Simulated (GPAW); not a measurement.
# F K edge and coordination

What changes at the F K edge between sites of different coordination?

Each spectrum comes from a core-hole supercell calculation (GPAW, LDA, full core hole (charged cell), supercells with 6.3 to 7.1 Å between holes, Gaussian full width 0.9 eV up to 4 eV, rising linearly to 3.5 eV at 25 eV). Logs are left out.

### Step 1. The absorbers

| crystal | absorber's surroundings | own zero (eV) | rising edge (eV) | first and strongest maxima up to 24 eV above its own zero, eV (height) |
| --- | --- | --- | --- | --- |
| KCaF3 (Pm-3m) | 2 Ca at 2.24 Å (linear, site symmetry 4/mmm) | 679.6 | 681.3 | 2.9 eV (3.04), 5.4 eV (2.47), 14.3 eV (1.51) and 22.8 eV (1.48) |
| Ca2NF (R-3m) | 6 Ca at 2.63 Å (octahedral, site symmetry -3m) | 680.0 | 681.1 | 2.0 eV (2.33), 3.0 eV (2.31), 6.1 eV (1.11) and 19.6 eV (2.03) |

The rising edge is the photon energy at which the scaled intensity first reaches 0.6 (total-energy differences plus the lowest empty eigenvalue of the charged cell, less 9.9 eV, the free-atom term for the hole's spin); it carries a common error. In the free atom LDA prices this hole about 5 eV below PBE, which is itself good to a few eV.

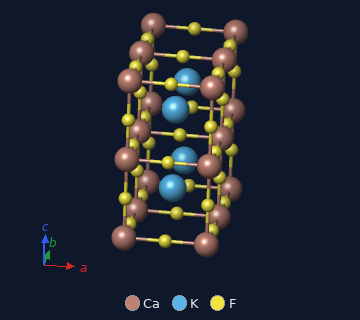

KCaF3 (Pm-3m) (calcium pink, potassium blue, fluorine yellow). 1×2×2 cells are drawn. Some periodic images of atoms are drawn too.

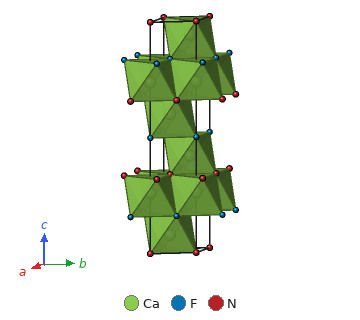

Ca2NF (R-3m) (calcium green, fluorine blue, nitrogen red). Bonds to atoms that aren't drawn are left out. Some periodic images of atoms are drawn too.

### Step 2. The spectra

Energy from 679.6 eV, the lowest zero; each curve has a mean of 1 over its first 20 eV:

```
E (eV)  KCaF3  Ca2NF
  -2.0   0.00   0.00
  -0.5   0.00   0.00
   1.0   0.19   0.13
   2.5   2.49   2.30
   4.0   0.78   1.81
   5.5   2.41   0.85
   7.0   0.62   1.04
   8.5   0.89   0.79
  10.0   0.62   0.49
  11.5   0.46   0.33
  13.0   1.01   0.60
  14.5   1.49   0.57
  16.0   0.97   0.62
  17.5   0.66   1.11
  19.0   0.72   1.80
  20.5   1.10   1.98
  22.0   1.43   1.41
  23.5   1.46   0.78
  25.0   1.44   0.47
  26.5   1.44   0.49
  28.0   1.30   0.69
```

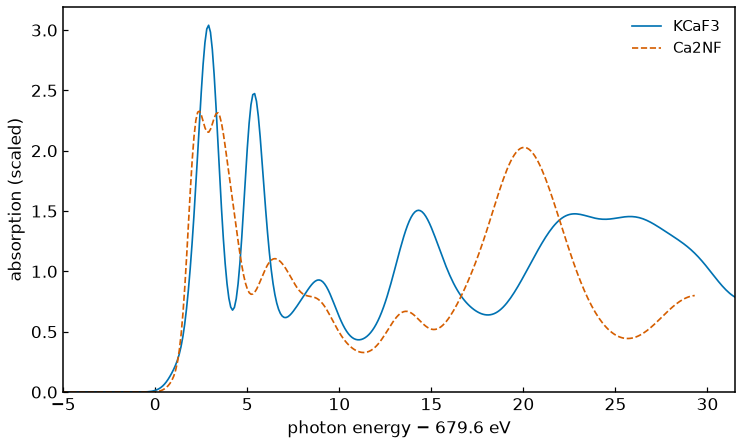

The F K edges.

### Step 3. Reading

After the best relative shift (up to 4 eV allowed) the shapes differ by 51 % r.m.s. (of the curve's own r.m.s. level). Between 0 and 20 eV on the axis shown, they part most near 5.4 eV, where KCaF3 (Pm-3m) is higher by 1.6. The rising edges coincide within 0.3 eV. A K edge sees empty p states on the absorber.

 Lifetime broadening is put in by hand, and intensities beyond about 20 eV depend on it. Meshes are coarse enough for small ripples in KCaF3 (Pm-3m) and Ca2NF (R-3m). Some cells keep the holes under 6.5 Å apart, so shapes are probably not fully converged. The structures are entries of the Materials Project (computed), used as given.

Measured cost of this study's runs, whether or not they are used above (GPAW, LDA, cutoff 500 eV), on shared hosts:

| run | formula | atoms | k-mesh | spectrum's k-mesh | empty bands | core hole | hardware | wall time |
| --- | --- | --- | --- | --- | --- | --- | --- | --- |
| SCF | Ca2NF | 4 | 8×8×8 | – | – | – | 4 MPI ranks of Arm Neoverse V2 | 36 s |
| SCF | Ca2NF | 16 | 3×3×3 | – | – | – | 4 MPI ranks of Arm Neoverse V2 | 46 s |
| core-level spectrum | Ca2NF | 16 | 3×3×3 | 4×4×4 | 153 | FCH | 4 MPI ranks of Arm Neoverse V2 | 4.8 min |
| SCF | KCaF3 | 5 | 6×6×6 | – | – | – | 4 MPI ranks of Intel Xeon 6975P-C (Granite Rapids) | 8.5 s |
| SCF | KCaF3 | 10 | 4×4×4 | – | – | – | 4 MPI ranks of Intel Xeon 6975P-C (Granite Rapids) | 18 s |
| core-level spectrum | KCaF3 | 10 | 4×4×4 | 5×5×5 | 110 | FCH | 4 MPI ranks of Intel Xeon 6975P-C (Granite Rapids) | 47 s |

[Logs are printed without paths, hosts, clocks, repeated set-up lines and the standing remarks that a program may print on its own settings, such as how far it seeks lower states.]

[Hosts, paths, dates, database ids (printed as entryN), source tags and the programs' standing remarks are cut or masked in the printed files.]
